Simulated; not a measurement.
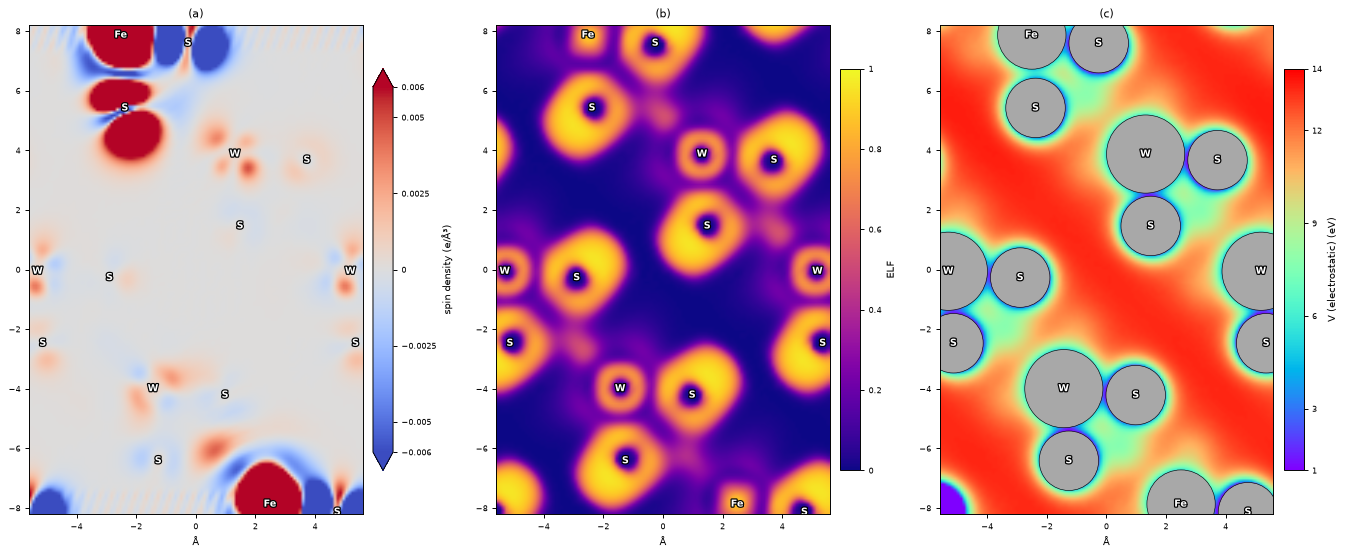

*FeW₁₅S₃₂ (cell with a defect). (a) magnetisation density (up minus down); (b) electron localisation function; (c) electrostatic potential energy of an electron on the (101̄) plane of the calculation cell. Grey discs cover the atomic cores in the potential map.*

Spin-polarised.

These are results of an electronic-structure code, DFT PBE, scalar-relativistic, plane waves, PAW, not measurements.

The density is the valence pseudo-density of a PAW calculation; it isn't the true density close to the nuclei.

Q: What do the fields say about this system?

A:
- The section cuts through Fe, W and S sites.
- Fe–S (2.26 Å): the ELF peaks at about 0.85 in the valence shell of S, 0.8 Å from its nucleus, and is about 0.55 at the midpoint.
- W–S (2.42 Å): the ELF peaks at about 0.85 in the valence shell of S, 0.8 Å from its nucleus, and is about 0.50 at the midpoint.
- Fe–S (2.45 Å): the ELF peaks at about 0.85 in the valence shell of S, 0.8 Å from its nucleus, and is about 0.45 at the midpoint.
- The features right at Fe and W lie inside the PAW spheres, where the map follows smoothed inner orbitals and isn't to be read closely.
- The spin density sits on Fe: +1.4 μB in one cell of 48 atoms, with smaller moments on other sites: S (up to +0.10 μB): a single local moment. The cell of the calculation (48 atoms) carries 2.0 μB of net spin moment.
- Outside the cores the potential energy rises away from the atoms and is highest about 2.5 Å from the nearest atoms; its zero is arbitrary.
